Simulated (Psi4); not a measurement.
# BLYP/6-31G(d) (spherical functions) run of C4H5N (SMILES C/C=C\C#N)

Aim: the energy change on altering one bond length of C4H5N at BLYP/6-31G* (spherical functions), from 2 runs. 

The results are computed with Psi4 1.11.

**The experiment to reproduce.**

NIST CCCBDB quotes, for the gas: dipole moment 4.08 D.

How close the calculation comes is told below.

## 1. Starting point

The species is C4H5N (10 atoms), meant as a singlet with charge 0. As SMILES, `C/C=C\C#N`. The coordinates come from a PBE0-D4/def2-TZVP relaxation.

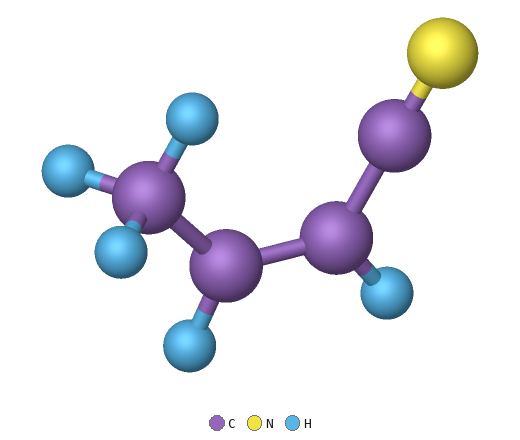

Viewed from a chosen angle; carbon purple, nitrogen yellow, hydrogen blue.

## 2. A single-point energy at BLYP/6-31G(d) (spherical functions)

File calc.in:

```
memory 2200 mb

molecule mol {
  C
  C 1 r2
  C 2 r3 1 a3
  C 3 r4 2 a4 1 d4
  N 4 r5 2 a5 3 d5
  H 1 r6 2 a6 3 d6
  H 1 r7 6 a7 2 d7
  H 1 r8 6 a8 7 d8
  H 2 r9 3 a9 4 d9
  H 3 r10 2 a10 9 d10

  r2 = 1.482328
  r3 = 1.334918
  a3 = 125.92165
  r4 = 1.421792
  a4 = 122.78213
  d4 = 0.00115
  r5 = 1.152641
  a5 = 153.01274
  d5 = 179.9997
  r6 = 1.09025
  a6 = 112.09218
  d6 = -0.03237
  r7 = 1.094379
  a7 = 108.75179
  d7 = -122.20939
  r8 = 1.094379
  a8 = 108.75359
  d8 = -115.57662
  r9 = 1.086628
  a9 = 117.07926
  d9 = 179.9989
  r10 = 1.083915
  a10 = 121.09438
  d10 = -0.00034
  symmetry c1
  no_reorient
  no_com
}

set {
  basis                6-31G*
  puream               true
  e_convergence        1e-09
  d_convergence        1e-08
  scf_type             pk
  dft_radial_points    99
  dft_spherical_points 590
}

E, wfn = energy('blyp', return_wfn=True)
oeprop(wfn, 'DIPOLE', 'MAYER_INDICES', 'WIBERG_LOWDIN_INDICES', title='BLYP')
```

The run is started by

```sh
$ psi4 -i calc.in -o calc.out -n 1
```

calc.out, cut to the lines that bear on the results:

```text
[...]
  Running in c1 symmetry.
[...]
  Nuclear repulsion =  142.540547275758456
[...]
  Multiplicity = 1
[...]
  Nalpha       = 18
  Nbeta        = 18
[...]
    Number of basis functions: 80
[...]
   @RKS iter   1:  -209.61490424823216   -2.11681e-01   1.12347e-02 ADIIS/DIIS
[...]
   @RKS iter  13:  -210.05651509240755   -1.34435e-11   3.32684e-09 DIIS
[...]
    Orbital Energies [Eh]
    ---------------------
    Doubly Occupied:
       1A    -14.015757     2A     -9.956373     3A     -9.954923
       4A     -9.951246     5A     -9.928292     6A     -0.811287
       7A     -0.742652     8A     -0.652327     9A     -0.554172
      10A     -0.455959    11A     -0.427527    12A     -0.383174
      13A     -0.350934    14A     -0.338143    15A     -0.317213
      16A     -0.291956    17A     -0.281381    18A     -0.232298
[...]
  @RKS Final Energy:  -210.05651509240755
   => Energetics <=
    Nuclear Repulsion Energy =            142.5405472757584562
    One-Electron Energy =                -564.0589668287339009
    Two-Electron Energy =                 241.8170649731844435
    DFT Exchange-Correlation Energy =     -30.3551605126165427
    Empirical Dispersion Energy =           0.0000000000000000
    VV10 Nonlocal Energy =                  0.0000000000000000
    Total Energy =                       -210.0565150924075510
[...]
 Multipole Moments:
 ------------------------------------------------------------------------------------
     Multipole            Electronic (a.u.)      Nuclear  (a.u.)        Total (a.u.)
 ------------------------------------------------------------------------------------
 L = 1.  Multiply by 2.5417464519 to convert [e a0] to [Debye]
 Dipole X            :          0.0001207           -0.0001943           -0.0000736
 Dipole Y            :         -4.8090080            6.3737726            1.5647647
 Dipole Z            :          2.5007772           -2.3263557            0.1744215
 Magnitude           :                                                    1.5744559
[...]
```

Run time: 11 s. Hardware: 1 thread of AMD EPYC 9R45 (Zen 5), shared host; peak memory 1.4 GiB.

## 3. The distorted shape

File input.json:

```json
{
  "schema_name": "qcschema_input",
  "schema_version": 1,
  "molecule": {
    "schema_name": "qcschema_molecule",
    "schema_version": 2,
    "symbols": ["C", "C", "C", "C", "N", "H", "H", "H", "H", "H"],
    "geometry": [-0.93944711, -2.44955938, 1.48590488, 1.65682872, -1.44303455, 1.7907744, 2.60320356, 0.58647461, 0.62925423, 0.46472145, 2.81353764, -1.96106329, -0.67189212, 4.0316551, -3.36418493, -2.05542487, -1.32778016, 0.16646031, -0.87648143, -4.40302597, 0.80993095, -1.91144664, -2.49115225, 3.31085119, 2.90179919, -2.44950269, 3.07671413, 4.53083759, 1.19345464, 0.96294207],
    "molecular_charge": 0,
    "molecular_multiplicity": 1,
    "fix_symmetry": "c1"
  },
  "driver": "energy",
  "model": {
    "method": "blyp",
    "basis": "6-31G*"
  },
  "keywords": {
    "puream": true,
    "e_convergence": 1e-09,
    "d_convergence": 1e-08,
    "scf_type": "pk",
    "dft_radial_points": 99,
    "dft_spherical_points": 590,
    "scf_properties": ["LOWDIN_CHARGES", "WIBERG_LOWDIN_INDICES", "MAYER_INDICES"]
  }
}
```

The run is started by

```sh
$ psi4 --qcschema input.json -n 1 --memory 2200MB
```

stdout, cut to the lines that bear on the results:

```text
[...]
  Running in c1 symmetry.
[...]
  Nuclear repulsion =  130.496292246867768
[...]
  Multiplicity = 1
[...]
  Nalpha       = 18
  Nbeta        = 18
[...]
    Number of basis functions: 80
[...]
   @RKS iter   1:  -209.46327098670790   -4.64622e-01   1.21587e-02 ADIIS/DIIS
[...]
   @RKS iter  14:  -209.95731977853310   -3.46745e-12   4.22381e-09 DIIS
[...]
    Orbital Energies [Eh]
    ---------------------
    Doubly Occupied:
       1A    -14.011608     2A    -10.003540     3A     -9.965872
       4A     -9.957771     5A     -9.934208     6A     -0.796599
       7A     -0.740119     8A     -0.639761     9A     -0.511647
      10A     -0.450635    11A     -0.388691    12A     -0.386041
      13A     -0.351758    14A     -0.348617    15A     -0.281501
      16A     -0.279931    17A     -0.277899    18A     -0.251798
[...]
  @RKS Final Energy:  -209.95731977853310
   => Energetics <=
    Nuclear Repulsion Energy =            130.4962922468677675
    One-Electron Energy =                -540.0256158018682981
    Two-Electron Energy =                 229.7477283226324403
    DFT Exchange-Correlation Energy =     -30.1757245461650108
    Empirical Dispersion Energy =           0.0000000000000000
    VV10 Nonlocal Energy =                  0.0000000000000000
    Total Energy =                       -209.9573197785331047
[...]
 Multipole Moments:
 ------------------------------------------------------------------------------------
     Multipole            Electronic (a.u.)      Nuclear  (a.u.)        Total (a.u.)
 ------------------------------------------------------------------------------------
 L = 1.  Multiply by 2.5417464519 to convert [e a0] to [Debye]
 Dipole X            :          0.8511773           -0.1426118            0.7085654
 Dipole Y            :          4.8499442           -6.2238207           -1.3738765
 Dipole Z            :         -3.3596693            4.7046619            1.3449926
 Magnitude           :                                                    2.0490502
[...]
```

The result, in JSON:

```text
{
 "driver": "energy",
 "model": {
  "method": "blyp",
  "basis": "6-31G*"
 },
 "success": true,
 "return_result": -209.9573197785331,
 "properties": {
  "calcinfo_nbasis": 80,
  "calcinfo_nmo": 80,
  "calcinfo_nalpha": 18,
  "calcinfo_nbeta": 18,
  "calcinfo_natom": 10,
  "nuclear_repulsion_energy": 130.49629224686777,
  "return_energy": -209.9573197785331,
  "scf_one_electron_energy": -540.0256158018683,
  "scf_two_electron_energy": 229.74772832263244,
  "scf_xc_energy": -30.17572454616501,
  "scf_dipole_moment": [0.7085654183543535, -1.3738765295928985, 1.344992596184163],
  "scf_total_energy": -209.9573197785331,
  "scf_iterations": 14
 }
}
```

It took 11 s on 1 thread of AMD EPYC 9R45 (Zen 5), shared host; peak memory 1.3 GiB.

## 4. Summary of results

At BLYP/6-31G* (spherical functions):

```
                                                         quantity          value
                                        first shape: total energy  -210.05652 Eh
                                       first shape: dipole moment         4.00 D
                                         first shape: HOMO energy       -6.32 eV
                                         first shape: LUMO energy       -1.71 eV
                                       first shape: HOMO–LUMO gap        4.61 eV
                                    distorted shape: total energy  -209.95732 Eh
                                   distorted shape: dipole moment         5.21 D
                                     distorted shape: HOMO energy       -6.85 eV
                                     distorted shape: LUMO energy       -2.92 eV
                                   distorted shape: HOMO–LUMO gap        3.93 eV
energy change with the C3–C4 bond stretched from 1.422 to 2.133 Å       2.699 eV
```

In words: With the C3–C4 bond stretched from 1.422 to 2.133 Å the energy rises by 2.70 eV (260 kJ/mol). The first shape isn't relaxed at this level, so the change isn't measured from a minimum. A restricted reference can't describe the breaking bond well at this length. Experiment gives 4.08 D for the dipole moment (NIST CCCBDB), so the computed value is 0.08 D (1.9 %) too low.
